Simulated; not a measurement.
**KMgF3: what the settings do to the optical spectrum**

Settings are changed, step by step, from a base run on KMgF3.

Calculated with an electronic-structure code; DFT, r2SCAN, plane-wave PAW, default files, scalar-relativistic, independent-particle optical response without local fields.

### 1. Starting point

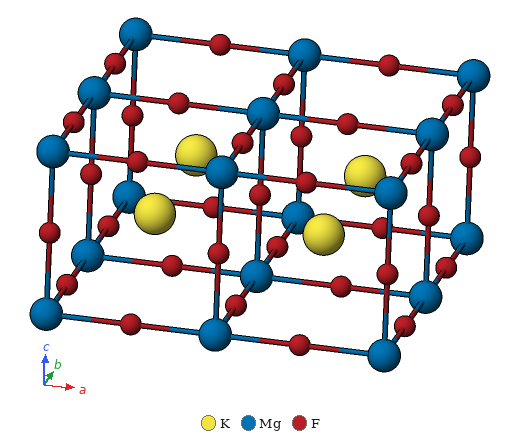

The cell as given, slightly off an axis (potassium yellow, magnesium blue, fluorine red). 2×2×1 cells are drawn. Some periodic images of atoms are drawn too.

### 2. Spectrum

With the density converged, the vertical transitions are summed over the zone.

Input file input.yaml:

```yaml
crystal:
  lattice:
    - [3.9859, 0.0, 0.0]
    - [0.0, 3.9859, 0.0]
    - [0.0, 0.0, 3.9859]
  atoms:
    - { symbol: K, position: [0.5, 0.5, 0.5] }
    - { symbol: Mg, position: [0.0, 0.0, 0.0] }
    - { symbol: F, position: [0.0, 0.0, 0.5] }
    - { symbol: F, position: [0.0, 0.5, 0.0] }
    - { symbol: F, position: [0.5, 0.0, 0.0] }
kpoints:
  mp_grid: { grid: [6, 6, 6] }
scf:
  occupations: { method: fixed }
hamiltonian:
  xc: r2scan
  pseudopotentials: { kind: paw }
output:
  optics:
    e_range: [0, 14]
    de: 0.05
    sigma: 0.1
    nscf_kmesh: { grid: [6, 6, 6] }
    bands: { spectra_wanted_up_to: 14 }
```

On the command line:

```sh
> dft run input.yaml --threads 4 --pin off --max-ram 8192MiB --backend cpu --events-out ev --progress --plain --runs-dir out
```

Numbers of over 12 decimals in the logs are rounded to 6 here.

Log:

```text
[...]
Crystal: 5 atoms, lattice volume = 63.326 Å³
Basis set: ecut = 500 eV, 1575 PW (Γ), exchange–correlation on 120×120×120 points (64 copies of the dense FFT grid, shifted against one another)
Bands: 25, of which v1, the nominal top of the filled ones, is band 20 counted from 1 (19 counted from 0)
[...]
Space group: Pm-3m (ITA 221), of the structure as read, at distance tolerance 4.0e-5 Å
k-points: 20 of 216
[...]
preconditioner: auto → Resta (q_TF=auto, 2.527 Å⁻¹)  ε∞=2.6  [insulator: Δε(μ)=8.456 eV  Ē_g=20.627 eV  n_scr=18 (ndim 8)  ℏωp=26.4 eV  f_vac=0.037  ε∞_Penn≈2.6]
[...]
SCF 1 converged in 9 iterations: F = -5907.338913 eV  dr2 = 4.31e-13
[...]
SCF converged after 9 iterations
Free energy (F): -5907.338913 eV
[...]
Fermi energy:    2.228556 eV
[...]
(head of the table of spectra)
# eps_inf(xx yy zz) = 2.062236 2.062236 2.062236
# eps_inf_bands = all
# eps_inf_summed_bands(xx yy zz) = 1.922943 1.922943 1.922943
# eps_inf_completed(xx yy zz) = 2.062236 2.062236 2.062236
# k_sum = mesh_cells
# eps2_relative_error = 0.0009
# eps_inf_relative_error = 0.0054
# f_sum_n_eff(xx yy zz) = 15.259186 15.259186 15.259186 of n_electrons = 40.000000
# f_sum_n_eff_momentum_only(xx yy zz) = 13.641141 13.641141 13.641141
# n_bands = 39
# n_bands_set_by = photon_energy
# valid_up_to_ev = 25.184241
# evaluated_top_ev = 101.950000
# all_electron_strengths = true
# band_completion = completed
# lanczos_steps = 8
# wanted_up_to_ev = 14.000000
# change_inside_cells = 0.0004 (estimated)
```

Run time: 24 s. Hardware: 4 threads of Intel Xeon at 2.50GHz (Skylake/Cascade Lake), shared host; peak memory 0.83 GiB; 84 s of CPU time.

This step gave:

| Property | Result |
| --- | --- |
| electronic dielectric constant ε∞, mean over x, y and z (by symmetry where fewer were run) | 2.062 |
| absorption onset, first axis (α over 10⁴ cm⁻¹, or the direct gap if that lies higher) | 8.583 eV |
| main peak of Im epsilon, first axis | 12.40 eV |
| least direct gap on the mesh | 8.583 eV |
| bands summed | 39 |
| spectra valid up to | 25.18 eV |
| program's estimate of the k-sum error in Im epsilon | 0.09 % |
| electrons in the f-sum | 15.26 |

The Im ε, any direction has structure finer than the step of the table below, so its rows give means over 1 eV, whole bins alone (the curve runs from 0 to 14 eV). Peaks (eV: height): 12.4: 2.74.

The Im ε, any direction by photon energy; means over each step:

| photon energy (eV) | Im ε, any direction |
| --- | --- |
| 7 | 0 |
| 8 | 3.7e-4 |
| 9 | 0.273 |
| 10 | 0.516 |
| 11 | 0.738 |
| 12 | 2.17 |
| 13 | 1.44 |

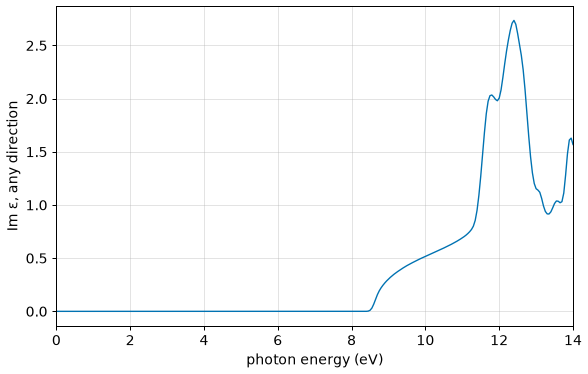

Im ε, any direction against photon energy.

### 3. Scissors of 0.4 eV

The gap is opened by hand; the transitions move up and the static response falls.

Edit input.yaml of step 2 so:

```diff
@@ -23,2 +23,3 @@
     sigma: 0.1
+    scissors: 0.4
     nscf_kmesh: { grid: [6, 6, 6] }
```

Log:

```text
[...]
Crystal: 5 atoms, lattice volume = 63.326 Å³
Basis set: ecut = 500 eV, 1575 PW (Γ), exchange–correlation on 120×120×120 points (64 copies of the dense FFT grid, shifted against one another)
Bands: 25, of which v1, the nominal top of the filled ones, is band 20 counted from 1 (19 counted from 0)
[...]
k-points: 20 of 216
[...]
SCF 1 converged in 9 iterations: F = -5907.338913 eV  dr2 = 4.31e-13
[...]
SCF converged after 9 iterations
Free energy (F): -5907.338913 eV
[...]
Fermi energy:    2.228556 eV
[...]
(head of the table of spectra)
# eps_inf(xx yy zz) = 2.039825 2.039825 2.039825
# eps_inf_bands = all
# eps_inf_summed_bands(xx yy zz) = 1.892776 1.892776 1.892776
# eps_inf_completed(xx yy zz) = 2.039825 2.039825 2.039825
# k_sum = mesh_cells
# eps2_relative_error = 0.0010
# eps_inf_relative_error = 0.0046
# f_sum_n_eff(xx yy zz) = 14.921951 14.921951 14.921951 of n_electrons = 40.000000
# f_sum_n_eff_momentum_only(xx yy zz) = 13.404193 13.404193 13.404193
# n_bands = 38
# n_bands_set_by = photon_energy
# valid_up_to_ev = 24.866109
# evaluated_top_ev = 102.150000
# all_electron_strengths = true
# band_completion = completed
# lanczos_steps = 9
# wanted_up_to_ev = 14.000000
# change_inside_cells = 0.0004 (estimated)
```

Run time: 24 s. Hardware: 4 threads; peak memory 0.82 GiB; 85 s of CPU time.

Numbers from this step:

```
electronic dielectric constant ε∞, mean over x, y and z (by symmetry where fewer were run) : 2.040
absorption onset, first axis (α over 10⁴ cm⁻¹, or the direct gap if that lies higher)      : 8.983 eV
main peak of Im epsilon, first axis                                                        : 12.80 eV
least direct gap on the mesh                                                               : 8.983 eV
bands summed                                                                               : 38
spectra valid up to                                                                        : 24.87 eV
program's estimate of the k-sum error in Im epsilon                                        : 0.1 %
electrons in the f-sum                                                                     : 14.92
```

The Im ε has structure finer than the step of the table below, so its rows give means over 1 eV, whole bins alone (the curve runs from 0 to 14 eV). Peaks (eV: height): base run 12.4: 2.74; scissors of 0.4 eV 12.8: 2.74.

The runs together. The Im ε by photon energy; means over each step:

| photon energy (eV) | base run | scissors of 0.4 eV |
| --- | --- | --- |
| 7 | 0 | 0 |
| 8 | 3.7e-4 | 0 |
| 9 | 0.273 | 0.119 |
| 10 | 0.516 | 0.444 |
| 11 | 0.738 | 0.616 |
| 12 | 2.17 | 1.49 |
| 13 | 1.44 | 2.07 |

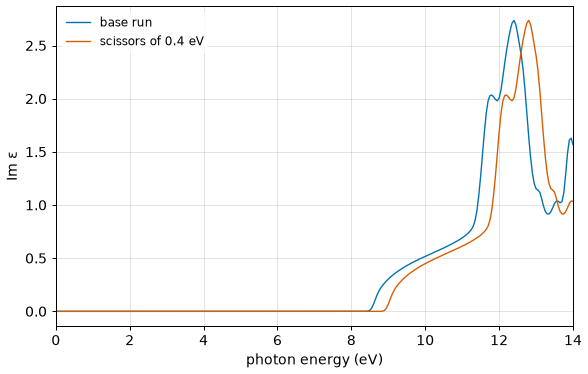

Im ε, plotted against photon energy.

ε∞ goes from 2.06 to 2.04, the least direct gap goes from 8.58 to 8.98 eV, the onset goes from 8.58 to 8.98 eV and the main peak goes from 12.4 to 12.8 eV, at about the same cost.

### 4. Scissors of 0.8 eV

A scissors shift moves all empty bands up rigidly, as a cheap stand-in for the quasiparticle correction.

Edit input.yaml of step 3 so:

```diff
@@ -23,3 +23,3 @@
     sigma: 0.1
-    scissors: 0.4
+    scissors: 0.8
     nscf_kmesh: { grid: [6, 6, 6] }
```

Log:

```text
[...]
Crystal: 5 atoms, lattice volume = 63.326 Å³
Basis set: ecut = 500 eV, 1575 PW (Γ), exchange–correlation on 120×120×120 points (64 copies of the dense FFT grid, shifted against one another)
Bands: 25, of which v1, the nominal top of the filled ones, is band 20 counted from 1 (19 counted from 0)
[...]
k-points: 20 of 216
[...]
SCF 1 converged in 9 iterations: F = -5907.338913 eV  dr2 = 4.31e-13
[...]
SCF converged after 9 iterations
Free energy (F): -5907.338913 eV
[...]
Fermi energy:    2.228556 eV
[...]
(head of the table of spectra)
# eps_inf(xx yy zz) = 2.017657 2.017657 2.017657
# eps_inf_bands = all
# eps_inf_summed_bands(xx yy zz) = 1.871956 1.871956 1.871956
# eps_inf_completed(xx yy zz) = 2.017657 2.017657 2.017657
# k_sum = mesh_cells
# eps2_relative_error = 0.0010
# eps_inf_relative_error = 0.0046
# f_sum_n_eff(xx yy zz) = 14.921951 14.921951 14.921951 of n_electrons = 40.000000
# f_sum_n_eff_momentum_only(xx yy zz) = 13.404193 13.404193 13.404193
# n_bands = 38
# n_bands_set_by = photon_energy
# valid_up_to_ev = 25.266109
# evaluated_top_ev = 102.550000
# all_electron_strengths = true
# band_completion = completed
# lanczos_steps = 9
# wanted_up_to_ev = 14.000000
# change_inside_cells = 0.0004 (estimated)
```

Elapsed: 25 s, on 4 threads; peak memory 0.83 GiB; 88 s of CPU time.

Read-outs, printed or worked out from the files:

```
electronic dielectric constant ε∞, mean over x, y and z (by symmetry where fewer were run) : 2.018
absorption onset, first axis (α over 10⁴ cm⁻¹, or the direct gap if that lies higher)      : 9.383 eV
main peak of Im epsilon, first axis                                                        : 13.20 eV
least direct gap on the mesh                                                               : 9.383 eV
spectra valid up to                                                                        : 25.27 eV
```

The Im ε has structure finer than the step of the table below, so its rows give means over 1 eV, whole bins alone (the curve runs from 0 to 14 eV). Peaks (eV: height): base run 12.4: 2.74; scissors of 0.8 eV 13.2: 2.74.

The runs together. Im ε against photon energy; means over each step:

| photon energy (eV) | base run | scissors of 0.8 eV |
| --- | --- | --- |
| 7 | 0 | 0 |
| 8 | 3.7e-4 | 0 |
| 9 | 0.273 | 0.0151 |
| 10 | 0.516 | 0.348 |
| 11 | 0.738 | 0.548 |
| 12 | 2.17 | 0.947 |
| 13 | 1.44 | 2.31 |

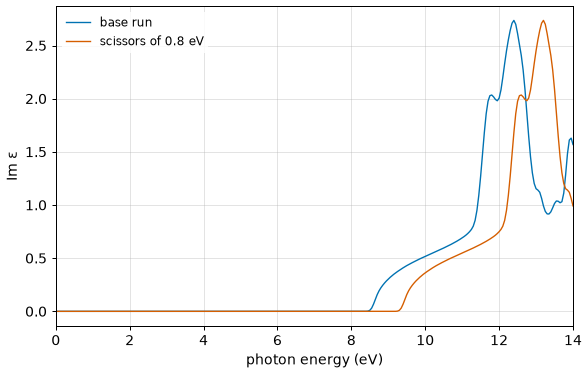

Im ε, plotted against photon energy.

ε∞ goes from 2.06 to 2.02, the least direct gap goes from 8.58 to 9.38 eV and the onset goes from 8.58 to 9.38 eV, at about the same cost.

### 5. Scissors of 1.2 eV

Edit input.yaml of step 4 so:

```diff
@@ -23,3 +23,3 @@
     sigma: 0.1
-    scissors: 0.8
+    scissors: 1.2
     nscf_kmesh: { grid: [6, 6, 6] }
```

Log:

```text
[...]
Crystal: 5 atoms, lattice volume = 63.326 Å³
Basis set: ecut = 500 eV, 1575 PW (Γ), exchange–correlation on 120×120×120 points (64 copies of the dense FFT grid, shifted against one another)
Bands: 25, of which v1, the nominal top of the filled ones, is band 20 counted from 1 (19 counted from 0)
[...]
k-points: 20 of 216
[...]
SCF 1 converged in 9 iterations: F = -5907.338913 eV  dr2 = 4.31e-13
[...]
SCF converged after 9 iterations
Free energy (F): -5907.338913 eV
[...]
Fermi energy:    2.228556 eV
[...]
(head of the table of spectra)
# eps_inf(xx yy zz) = 1.995244 1.995244 1.995244
# eps_inf_bands = all
# eps_inf_summed_bands(xx yy zz) = 1.840129 1.840129 1.840129
# eps_inf_completed(xx yy zz) = 1.995244 1.995244 1.995244
# k_sum = mesh_cells
# eps2_relative_error = 0.0011
# eps_inf_relative_error = 0.0046
# f_sum_n_eff(xx yy zz) = 14.443056 14.443056 14.443056 of n_electrons = 40.000000
# f_sum_n_eff_momentum_only(xx yy zz) = 13.082793 13.082793 13.082793
# n_bands = 37
# n_bands_set_by = photon_energy
# valid_up_to_ev = 24.920078
# evaluated_top_ev = 101.400000
# all_electron_strengths = true
# band_completion = completed
# lanczos_steps = 9
# wanted_up_to_ev = 14.000000
# change_inside_cells = 0.0002 (estimated)
```

The job ended after 23 s (4 threads; peak memory 0.81 GiB).

This step gave:

* electronic dielectric constant ε∞, mean over x, y and z (by symmetry where fewer were run): 1.995
* absorption onset, first axis (α over 10⁴ cm⁻¹, or the direct gap if that lies higher): 9.783 eV
* main peak of Im epsilon, first axis: 13.60 eV
* least direct gap on the mesh: 9.783 eV
* bands summed: 37
* spectra valid up to: 24.92 eV
* program's estimate of the k-sum error in Im epsilon: 0.11 %
* electrons in the f-sum: 14.44

The Im ε has structure finer than the step of the table below, so its rows give means over 1 eV, whole bins alone (the curve runs from 0 to 14 eV). Peaks (eV: height): base run 12.4: 2.74; scissors of 1.2 eV 13.6: 2.74.

The runs together. Im ε against photon energy; means over each step:

| photon energy (eV) | base run | scissors of 1.2 eV |
| --- | --- | --- |
| 7 | 0 | 0 |
| 8 | 3.7e-4 | 0 |
| 9 | 0.273 | 0 |
| 10 | 0.516 | 0.192 |
| 11 | 0.738 | 0.481 |
| 12 | 2.17 | 0.657 |
| 13 | 1.44 | 1.83 |

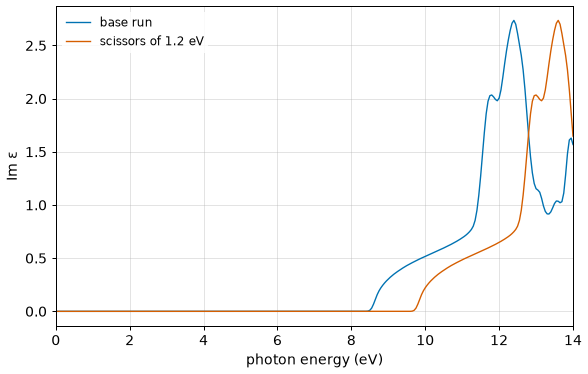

Im ε, plotted against photon energy.

ε∞ goes from 2.06 to 2.00, the least direct gap goes from 8.58 to 9.78 eV and the onset goes from 8.58 to 9.78 eV, at about the same cost.

### 6. Scissors of 1.6 eV

Edit input.yaml of step 5 so:

```diff
@@ -23,3 +23,3 @@
     sigma: 0.1
-    scissors: 1.2
+    scissors: 1.6
     nscf_kmesh: { grid: [6, 6, 6] }
```

Log:

```text
[...]
Crystal: 5 atoms, lattice volume = 63.326 Å³
Basis set: ecut = 500 eV, 1575 PW (Γ), exchange–correlation on 120×120×120 points (64 copies of the dense FFT grid, shifted against one another)
Bands: 25, of which v1, the nominal top of the filled ones, is band 20 counted from 1 (19 counted from 0)
[...]
k-points: 20 of 216
[...]
SCF 1 converged in 9 iterations: F = -5907.338913 eV  dr2 = 4.31e-13
[...]
SCF converged after 9 iterations
Free energy (F): -5907.338913 eV
[...]
Fermi energy:    2.228556 eV
[...]
(head of the table of spectra)
# eps_inf(xx yy zz) = 1.974883 1.974883 1.974883
# eps_inf_bands = all
# eps_inf_summed_bands(xx yy zz) = 1.809042 1.809042 1.809042
# eps_inf_completed(xx yy zz) = 1.974883 1.974883 1.974883
# k_sum = mesh_cells
# eps2_relative_error = 0.0012
# eps_inf_relative_error = 0.0066
# f_sum_n_eff(xx yy zz) = 13.988843 13.988843 13.988843 of n_electrons = 40.000000
# f_sum_n_eff_momentum_only(xx yy zz) = 12.760786 12.760786 12.760786
# n_bands = 36
# n_bands_set_by = photon_energy
# valid_up_to_ev = 25.048602
# evaluated_top_ev = 101.550000
# all_electron_strengths = true
# band_completion = completed
# lanczos_steps = 8
# wanted_up_to_ev = 14.000000
# change_inside_cells = 0.0003 (estimated)
```

Elapsed: 21 s, on 4 threads; peak memory 0.82 GiB.

Numbers from this step:

| Quantity | Value |
| --- | --- |
| electronic dielectric constant ε∞, mean over x, y and z (by symmetry where fewer were run) | 1.975 |
| absorption onset, first axis (α over 10⁴ cm⁻¹, or the direct gap if that lies higher) | 10.18 eV |
| least direct gap on the mesh | 10.18 eV |
| bands summed | 36 |
| spectra valid up to | 25.05 eV |
| program's estimate of the k-sum error in Im epsilon | 0.12 % |
| electrons in the f-sum | 13.99 |

The Im ε has structure finer than the step of the table below, so its rows give means over 1 eV, whole bins alone (the curve runs from 0 to 14 eV). Peaks (eV: height): base run 12.4: 2.74.

The runs together. Im ε against photon energy; means over each step:

| photon energy (eV) | base run | scissors of 1.6 eV |
| --- | --- | --- |
| 7 | 0 | 0 |
| 8 | 3.7e-4 | 0 |
| 9 | 0.273 | 0 |
| 10 | 0.516 | 0.0587 |
| 11 | 0.738 | 0.401 |
| 12 | 2.17 | 0.581 |
| 13 | 1.44 | 1.22 |

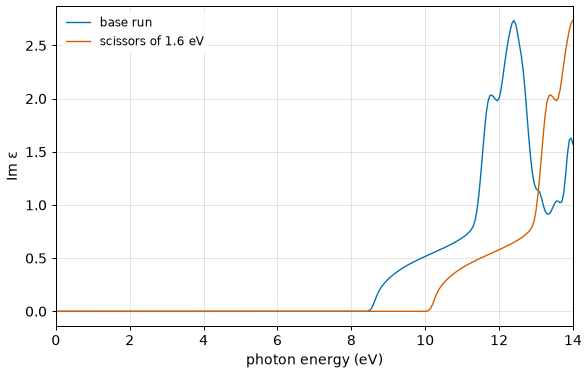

Im ε against photon energy.

ε∞ goes from 2.06 to 1.97, the least direct gap goes from 8.58 to 10.2 eV and the onset goes from 8.58 to 10.2 eV, at about the same cost.

### 7. Scissors of 2 eV

Edit input.yaml of step 6 so:

```diff
@@ -23,3 +23,3 @@
     sigma: 0.1
-    scissors: 1.6
+    scissors: 2.0
     nscf_kmesh: { grid: [6, 6, 6] }
```

Log:

```text
[...]
Crystal: 5 atoms, lattice volume = 63.326 Å³
Basis set: ecut = 500 eV, 1575 PW (Γ), exchange–correlation on 120×120×120 points (64 copies of the dense FFT grid, shifted against one another)
Bands: 25, of which v1, the nominal top of the filled ones, is band 20 counted from 1 (19 counted from 0)
[...]
k-points: 20 of 216
[...]
SCF 1 converged in 9 iterations: F = -5907.338913 eV  dr2 = 4.31e-13
[...]
SCF converged after 9 iterations
Free energy (F): -5907.338913 eV
[...]
Fermi energy:    2.228556 eV
[...]
(head of the table of spectra)
# eps_inf(xx yy zz) = 1.955673 1.955673 1.955673
# eps_inf_bands = all
# eps_inf_summed_bands(xx yy zz) = 1.791414 1.791414 1.791414
# eps_inf_completed(xx yy zz) = 1.955673 1.955673 1.955673
# k_sum = mesh_cells
# eps2_relative_error = 0.0012
# eps_inf_relative_error = 0.0066
# f_sum_n_eff(xx yy zz) = 13.988843 13.988843 13.988843 of n_electrons = 40.000000
# f_sum_n_eff_momentum_only(xx yy zz) = 12.760786 12.760786 12.760786
# n_bands = 36
# n_bands_set_by = photon_energy
# valid_up_to_ev = 25.448602
# evaluated_top_ev = 101.950000
# all_electron_strengths = true
# band_completion = completed
# lanczos_steps = 8
# wanted_up_to_ev = 14.000000
# change_inside_cells = 0.0003 (estimated)
```

The job ended after 22 s (4 threads; peak memory 0.8 GiB).

Read-outs, printed or worked out from the files:

| Property | Result |
| --- | --- |
| electronic dielectric constant ε∞, mean over x, y and z (by symmetry where fewer were run) | 1.956 |
| absorption onset, first axis (α over 10⁴ cm⁻¹, or the direct gap if that lies higher) | 10.58 eV |
| least direct gap on the mesh | 10.58 eV |
| spectra valid up to | 25.45 eV |

The Im ε has structure finer than the step of the table below, so its rows give means over 1 eV, whole bins alone (the curve runs from 0 to 14 eV). Peaks (eV: height): base run 12.4: 2.74.

The runs together. The Im ε by photon energy; means over each step:

| photon energy (eV) | base run | scissors of 2 eV |
| --- | --- | --- |
| 7 | 0 | 0 |
| 8 | 3.7e-4 | 0 |
| 9 | 0.273 | 0 |
| 10 | 0.516 | 3.7e-4 |
| 11 | 0.738 | 0.273 |
| 12 | 2.17 | 0.516 |
| 13 | 1.44 | 0.738 |

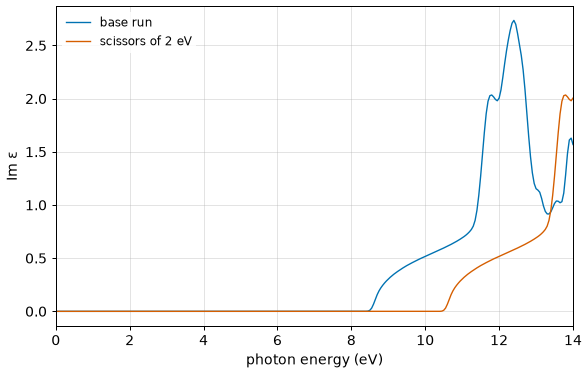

Im ε against photon energy.

ε∞ goes from 2.06 to 1.96, the least direct gap goes from 8.58 to 10.6 eV and the onset goes from 8.58 to 10.6 eV, at about the same cost.

### 8. Cost and result

Times are for 4 threads of Intel Xeon at 2.50GHz (Skylake/Cascade Lake), shared host. Results by setting:

| no. | run | absorption onset, first axis (α over 10⁴ cm⁻¹, or the direct gap if that lies higher) (eV) | electronic dielectric constant ε∞, mean over x, y and z (by symmetry where fewer were run) | time | memory (GiB) |
| --- | --- | --- | --- | --- | --- |
| 1 | spectrum | 8.583 | 2.062 | 24 s | 0.83 |
| 2 | scissors of 0.4 eV | 8.983 | 2.040 | 24 s | 0.82 |
| 3 | scissors of 0.8 eV | 9.383 | 2.018 | 25 s | 0.83 |
| 4 | scissors of 1.2 eV | 9.783 | 1.995 | 23 s | 0.81 |
| 5 | scissors of 1.6 eV | 10.18 | 1.975 | 21 s | 0.82 |
| 6 | scissors of 2 eV | 10.58 | 1.956 | 22 s | 0.80 |

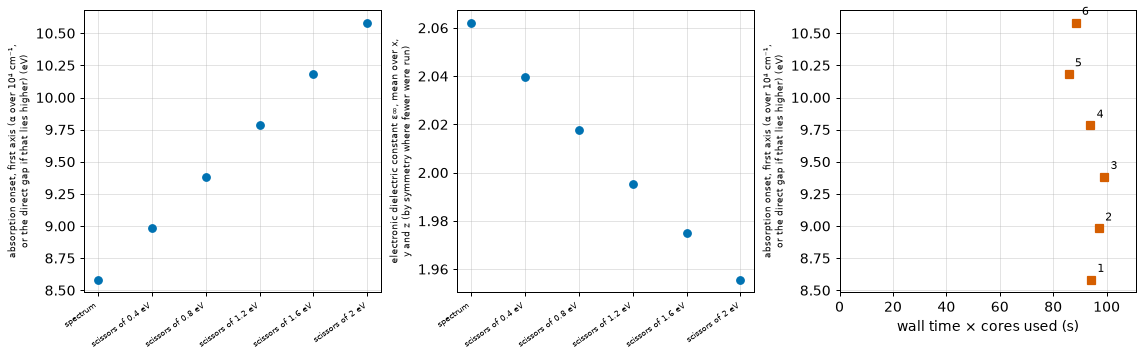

The series as plots; the last panel sets the first result against cost, with the runs numbered as in the table.

### 9. Results

```json
{
  "electronic dielectric constant ε∞, mean over x, y and z (by symmetry where fewer were run) (independent particles)": "2.06",
  "absorption onset, first axis (α over 10⁴ cm⁻¹, or the direct gap if that lies higher)": "8.58 eV",
  "main peak of Im epsilon, first axis": "12.4 eV"
}
```

**Reading.** ε∞ moves most in “scissors of 2 eV” (-5 %), “scissors of 1.6 eV” (-4 %) and “scissors of 1.2 eV” (-3 %). Absorption passes 10⁴ cm⁻¹ from the direct gap on, 8.58 eV, in the ultraviolet, so the visible is passed. Across the runs of step 8 the absorption onset, first axis (α over 10⁴ cm⁻¹, or the direct gap if that lies higher) runs from 8.58 eV (spectrum) to 10.6 eV (scissors of 2 eV). Excitons and phonon-assisted transitions are missing, and so are local fields; r2SCAN gaps are as a rule too small, which pulls the onset down and ε∞ up. In the base run ε includes the program's bounded estimate of what the bands above those summed add.

[Logs are printed without paths, hosts, clocks, repeated set-up lines and the standing remarks that a program may print on its own settings, such as how far it seeks lower states.]

[Hosts, paths, dates, database ids (printed as entryN), source tags and the programs' standing remarks are cut or masked in the printed files.]
